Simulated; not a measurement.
# Tc of NbC (Fm-3m) from its phonons

What Tc do the phonons of NbC (Fm-3m) give, and how does it depend on μ*? The cell shown first is a relaxed one, from steps not shown here.

Main program and level: unnamed code; DFT LDA, scalar-relativistic, plane waves, PAW, in the first sound run; inputs show where later runs differ.

The experiments to compare with:

For NbC (single crystal grown from Co flux), “Superconductivity and Fermi Surface Nesting in the Candidate Dirac Semimetal NbC” (2020, arxiv:2010.14259) gives, by magnetic susceptibility (ZFC/FC, 20 Oe): superconducting transition temperature (Tc from magnetic susceptibility) 11.5 K.

Report form: the programs' logs are mostly left out.

## 1. The cell after earlier relaxation steps

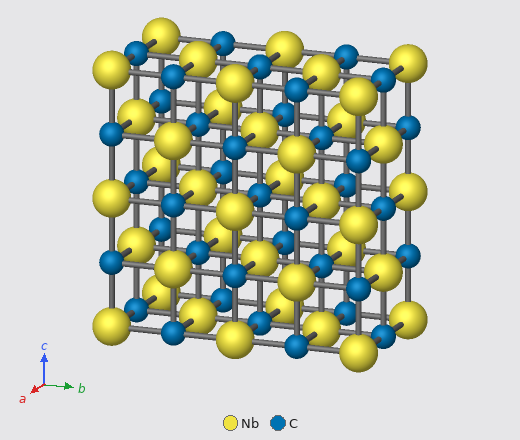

The starting structure, seen slightly off an axis (niobium yellow, carbon blue). 1×2×2 cells are drawn. This picture shows the conventional cell, with its axes. Some periodic images of atoms are drawn too.

Coordinates:

```cif
data_structure
_symmetry_space_group_name_H-M 'Fm-3m'
_symmetry_Int_Tables_number 225
_cell_length_a 4.4273
_cell_length_b 4.4273
_cell_length_c 4.4273
_cell_angle_alpha 90.000
_cell_angle_beta 90.000
_cell_angle_gamma 90.000
_cell_volume 86.78
loop_
_atom_site_label
_atom_site_type_symbol
_atom_site_symmetry_multiplicity
_atom_site_Wyckoff_symbol
_atom_site_fract_x
_atom_site_fract_y
_atom_site_fract_z
_atom_site_occupancy
Nb1 Nb 4 a 0.00000 0.00000 0.00000 1
C1 C 4 b 0.50000 0.00000 0.00000 1
```

## 2. Coupling and resistivity: LDA at its own relaxed cell

The run that gives the couplings also evaluates McMillan's and Allen and Dynes's formulas and, where asked, the Eliashberg equations, over a range of μ*.

Input file input.yaml:

```yaml
crystal:
  lattice:
    - [0.0, 2.2136580082, 2.2136580082]
    - [2.2136580082, 0.0, 2.2136580082]
    - [2.2136580082, 2.2136580082, 0.0]
  atoms:
    - { symbol: Nb, position: [0.0, 0.0, 0.0] }
    - { symbol: C, position: [0.5, 0.5, 0.5] }
kpoints:
  mp_grid: { grid: [16, 16, 16] }
hamiltonian:
  xc: lda
scf:
  occupations: { method: methfessel_paxton, width: 0.2 }
output:
  eigenvalues: true
phonons:
  method: dfpt
  qmesh: [4, 4, 4]
  temperatures: { t_max: 1000, t_step: 50 }
  qpath:
    path:
      - [[0.0, 0.0, 0.0], [0.5, 0.0, 0.5], [0.625, 0.25, 0.625]]
      - [[0.375, 0.375, 0.75], [0.0, 0.0, 0.0], [0.5, 0.5, 0.5], [0.5, 0.25, 0.75], [0.5, 0.0, 0.5]]
    npoints: 10
  electrical_resistivity:
    mesh: [20, 20, 20]
    temperatures: [20.0, 50.0, 80.0, 100.0, 150.0, 200.0, 273.0, 300.0, 400.0, 500.0, 600.0, 800.0]
  superconductivity: { mesh: [20, 20, 20] }
```

The run is started by

```
$ dft run input.yaml --threads 4 --pin off --max-ram 20480MiB --backend cpu --events-out ev --progress --plain --runs-dir out
```

Elapsed: 7.9 min, on 4 threads of Arm Neoverse V1, shared host; peak memory 3.9 GiB; 31 min of CPU time.

This step gave:

- volume per atom: 10.85 Å³
- metallic on mesh: yes
- gap on the k-mesh: 0 eV
- zero point energy: 0.1463 eV/cell
- share of imaginary modes in the plain interpolation between solved wavevectors: 0
- highest frequency, solved or plainly interpolated: 665.1 cm⁻¹
- Debye temperature (second moment): 824 K
- resistivity at 300 K: 17.24 μΩ cm
- coupling constant λ: 0.7815
- density of states at the Fermi level: 0.3518 states/eV a spin and cell
- log mean phonon energy ħω_log: 29.56 meV
- transport coupling constant λ_tr: 1.008, 1.008, 1.008 (xx, yy, zz)
- Drude plasma energy: 7.587, 7.587, 7.587 eV (xx, yy, zz)
- resistivity times mean free path: 7.08, 7.08, 7.08 × 10⁻¹⁶ Ω m² (xx, yy, zz)
- second-moment phonon energy ħω₂: 41.60 meV
- coupling λ by branch: 0.252, 0.18, 0.158, 0.0648, 0.057, 0.0691 (branches by rank of frequency)

Transition temperatures:

```
  μ*  McMillan Tc (K)  Allen–Dynes Tc (K)  isotropic Fermi-surface Tc (K)  isotropic full bandwidth Tc (K)  anisotropic Fermi-surface Tc (K)  anisotropic full bandwidth Tc (K)  anisotropic narrow window Tc (K)
0.08             17.5                18.4                            16.9                             16.9                              17.3                               17.3                              17.3
 0.1             15.3                16.1                            14.4                             14.4                              14.9                               14.8                              14.8
0.12             13.3                13.9                            12.2                             12.2                              12.6                               12.6                              12.6
0.13             12.3                12.8                            11.1                             11.2                              11.6                               11.5                              11.5
0.14             11.3                11.8                            10.2                             10.2                              10.6                               10.5                              10.6
0.16             9.48                9.84                            8.34                             8.35                              8.73                               8.72                              8.72
 0.2             6.25                6.45                            5.34                             5.35                              5.69                               5.68                              5.68
```

## 3. Resistivity: the database cell, unrelaxed

The base functional is run at the starting cell, unrelaxed, so that the lattice constant is the database's and not the functional's.

This step: DFT PBE, scalar-relativistic, plane waves, PAW.

input.yaml: that of step 2 with these lines changed.

```diff
@@ -2,5 +2,5 @@
   lattice:
-    - [0.0, 2.2136580082, 2.2136580082]
-    - [2.2136580082, 0.0, 2.2136580082]
-    - [2.2136580082, 2.2136580082, 0.0]
+    - [0.0, 2.23455, 2.23455]
+    - [2.23455, 0.0, 2.23455]
+    - [2.23455, 2.23455, 0.0]
   atoms:
@@ -11,3 +11,3 @@
 hamiltonian:
-  xc: lda
+  xc: pbe
 scf:
```

Elapsed: 7.8 min, on 4 threads; peak memory 3.5 GiB.

Numbers from this step:

| Quantity | Value |
| --- | --- |
| volume per atom | 11.16 Å³ |
| zero point energy | 0.1415 eV/cell |
| highest frequency, solved or plainly interpolated | 648.1 cm⁻¹ |
| Debye temperature (second moment) | 798 K |
| resistivity at 300 K | 19.38 μΩ cm |
| coupling constant λ | 0.8247 |
| density of states at the Fermi level | 0.363 states/eV a spin and cell |
| log mean phonon energy ħω_log | 27.66 meV |
| transport coupling constant λ_tr | 1.074, 1.074, 1.074 (xx, yy, zz) |
| Drude plasma energy | 7.443, 7.443, 7.443 eV (xx, yy, zz) |
| resistivity times mean free path | 7.211, 7.211, 7.211 × 10⁻¹⁶ Ω m² (xx, yy, zz) |
| second-moment phonon energy ħω₂ | 39.45 meV |
| coupling λ by branch | 0.279, 0.193, 0.16, 0.0656, 0.0575, 0.069 (branches by rank of frequency) |

Transition temperatures:

```
  μ*  McMillan Tc (K)  Allen–Dynes Tc (K)  isotropic Fermi-surface Tc (K)  isotropic full bandwidth Tc (K)  anisotropic Fermi-surface Tc (K)  anisotropic full bandwidth Tc (K)  anisotropic narrow window Tc (K)
0.08               18                19.1                            17.5                             17.5                                18                                 18                                18
 0.1               16                16.9                            15.2                             15.2                              15.6                               15.6                              15.6
0.12               14                14.7                              13                               13                              13.4                               13.4                              13.4
0.13               13                13.7                            11.9                             11.9                              12.4                               12.4                              12.4
0.14             12.1                12.7                              11                               11                              11.4                               11.4                              11.4
0.16             10.3                10.7                            9.14                             9.15                              9.57                               9.55                              9.55
 0.2             7.07                7.33                            6.08                             6.09                              6.47                               6.46                              6.46
```

The Eliashberg function α²F has structure finer than the step of the table below, so its rows give means over 5 meV, whole bins alone (the curve runs from 0.316 to 80.5 meV). Peaks (meV: height): α²F 17.4: 0.589, 26.2: 0.699, 67.9: 0.682, 72.3: 1.05, 74.2: 0.627; α²F tr 17.4: 0.843, 26.2: 0.844, 72.3: 1.29, 74.2: 0.707.

The Eliashberg function α²F by phonon energy; means over each step:

```
phonon energy (meV)      α²F  α²F tr
                  5   3.8e-4  7.5e-5
                 10  0.00245  8.8e-4
                 15    0.211   0.311
                 20    0.515   0.768
                 25    0.504   0.616
                 30    0.112   0.120
                 35        0       0
                 40        0       0
                 45        0       0
                 50        0       0
                 55        0       0
                 60        0       0
                 65    0.165   0.138
                 70    0.668   0.685
                 75    0.455   0.538
```

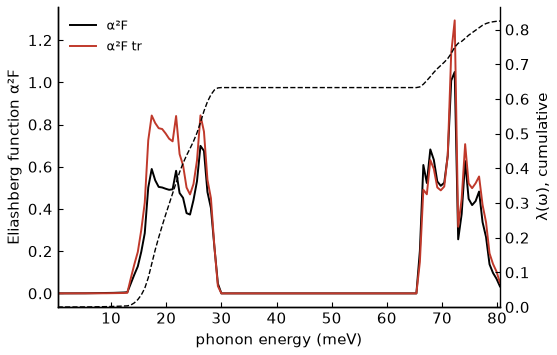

Eliashberg function α²F, plotted against phonon energy. The dashed line is the running λ.

The Eliashberg function α²F has structure finer than the step of the table below, so its rows give means over 5 meV, whole bins alone (the curve runs from 0.316 to 80.5 meV). Peaks (meV: height): α²F 17.4: 0.589, 26.2: 0.699, 67.9: 0.682, 72.3: 1.05, 74.2: 0.627; Nb 17.4: 0.586, 21.8: 0.576, 26.2: 0.687; C 67.9: 0.660, 72.3: 1.04, 74.2: 0.623.

Eliashberg function α²F against phonon energy; means over each step:

```
phonon energy (meV)      α²F       Nb        C
                  5   3.8e-4   3.5e-4   3.6e-5
                 10  0.00245  0.00219   2.3e-4
                 15    0.211    0.209  0.00125
                 20    0.515    0.510  0.00464
                 25    0.504    0.497  0.00717
                 30    0.112    0.111  0.00134
                 35        0        0        0
                 40        0        0        0
                 45        0        0        0
                 50        0        0        0
                 55        0        0        0
                 60        0        0        0
                 65    0.165  0.00955    0.155
                 70    0.668   0.0125    0.656
                 75    0.455  0.00277    0.453
```

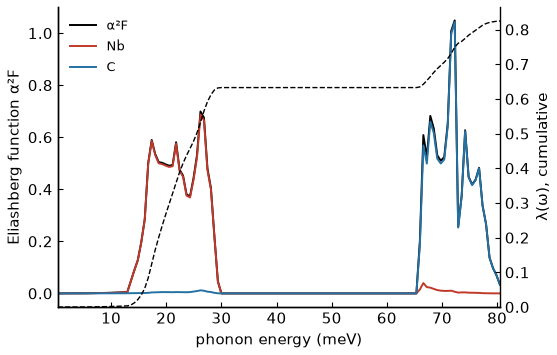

Eliashberg function α²F, plotted against phonon energy. The dashed line is the running λ.

Anisotropic full-bandwidth solution, weighted at the Fermi level. Gaps:

```
 mu*  T (K)  mean gap (meV)  5 % (meV)  95 % (meV)  mean Z
 0.1    3.9            2.48       2.17        2.79    1.81
 0.1   7.79            2.38       2.08        2.68    1.81
 0.1   11.7            1.94        1.7        2.18    1.81
 0.1     14            1.32       1.16        1.49    1.82
0.13   3.09            1.93       1.67        2.19    1.81
0.13   6.18            1.85        1.6         2.1    1.81
0.13   9.27            1.51       1.31         1.7    1.82
0.13   11.1            1.03      0.892        1.16    1.82
0.16   2.39            1.47       1.26        1.68    1.82
0.16   4.78            1.41        1.2         1.6    1.82
0.16   7.16            1.14       0.98         1.3    1.82
0.16    8.6           0.777      0.667       0.883    1.82
```

Table of dTc/da2F by phonon energy:

```
phonon energy (meV)  dTc/da2F (K/meV)
                 10              4.03
                 20              3.24
                 30              2.56
                 40              2.08
                 50              1.74
                 60              1.47
                 70              1.28
                 80              1.12
```

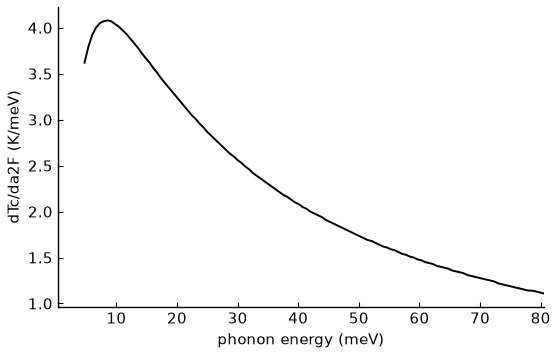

dTc/da2F against phonon energy.

Share of the Fermi-level states against lambda of a state:

```
lambda of a state  share of the Fermi-level states
            0.610                           8.0e-4
            0.627                           5.0e-4
            0.644                           0.0112
            0.661                           0.0217
            0.678                           0.0229
            0.695                            0.137
            0.711                           0.0349
            0.728                           0.0652
            0.745                           0.0466
            0.762                           0.0559
            0.779                           8.0e-4
            0.796                            0.035
            0.813                            0.075
            0.829                           0.0106
            0.846                           0.0526
            0.863                           0.0242
            0.880                           0.0674
            0.897                           0.0468
            0.914                           0.0327
            0.931                           0.0412
            0.948                            0.112
            0.964                           0.0488
            0.981                           0.0492
            0.998                            0.008
```

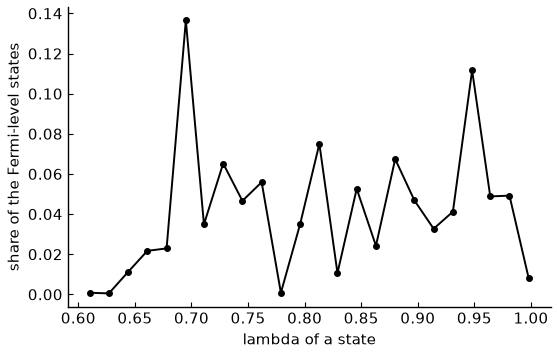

Share of the Fermi-level states against lambda of a state.

## 4. Summary of results

| Quantity | Value |
| --- | --- |
| meshes | q 4×4×4, k 16×16×16, scattering 20×20×20 |
| coupling constant λ | 0.825 |
| log mean phonon energy ħω_log | 27.7 meV |
| Allen–Dynes Tc at μ* = 0.1 | 16.9 K |
| Allen–Dynes Tc at μ* = 0.13 | 13.7 K |
| anisotropic Eliashberg Tc at μ* = 0.1 | 15.6 K |
| anisotropic Eliashberg Tc at μ* = 0.13 | 12.4 K |

In the last run (PBE, database cell, q 4×4×4, k 16×16×16, scattering 20×20×20), with λ = 0.82 and ħω_log = 27.7 meV, Tc at μ* = 0.13 is 13 K by McMillan's formula, 14 K by Allen and Dynes's and 12 K by the anisotropic Eliashberg equations. Allen and Dynes's formula meets the measured 11.5 K at μ* near 0.15. Raising μ* from 0.10 to 0.16 lowers the Allen–Dynes value from 17 to 11 K. The mean gap at a quarter of Tc gives 2Δ/k_B Tc = 3.61, against 3.53 in weak-coupling theory. The gap spreads from 1.7 to 2.2 meV over nine tenths of the Fermi surface. By the run's own test λ is not converged in the fine mesh: it moves by 6 % between the two finest. The run's transport test calls it not converged in the mesh; ρ(300 K) moves by 4 % in the component that moves most. λ of these runs moves by 6 to 6 % between their two finest meshes, and Tc by more, so small gaps between the runs or to the measured value rank nothing. Over the runs, λ takes the values 0.781 and 0.825, in the order shown. μ* is a typed number, phonons are harmonic, and spin fluctuations are left out; at μ* = 0.13 McMillan's formula turns 1 % in λ into about 2.3 % in Tc.

Calculation against experiment:

```
                                                   quantity  measured  Allen–Dynes, LDA, q 4×4×4, fine 20×20×20  Eliashberg, LDA, q 4×4×4, fine 20×20×20  Allen–Dynes, PBE, q 4×4×4, fine 20×20×20, database cell  Eliashberg, PBE, q 4×4×4, fine 20×20×20, database cell
superconducting transition temperature (μ* = 0.13) (kelvin)      11.5                           12.80 (+11.3 %)                           11.50 (+0.0 %)                                          13.70 (+19.1 %)                                          12.40 (+7.8 %)
```

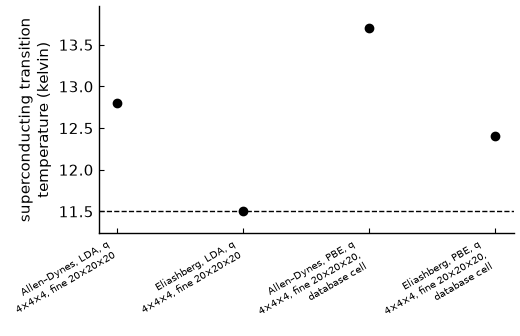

The superconducting transition temperature by level; the dashed line is the measured value.

Measured values from arxiv:2010.14259 (2020).

Verdict: For the superconducting transition temperature, of the levels listed nearest comes Eliashberg, LDA, q 4×4×4, fine 20×20×20 (+0.0 %, good agreement) and farthest Allen–Dynes, PBE, q 4×4×4, fine 20×20×20, database cell (+19.1 %, fair agreement). Limits of convergence are named above.

[Logs are printed without paths, hosts, clocks, repeated set-up lines and the standing remarks that a program may print on its own settings, such as how far it seeks lower states.]

[Hosts, paths, dates, database ids (printed as entryN), source tags and the programs' standing remarks are cut or masked in the printed files.]
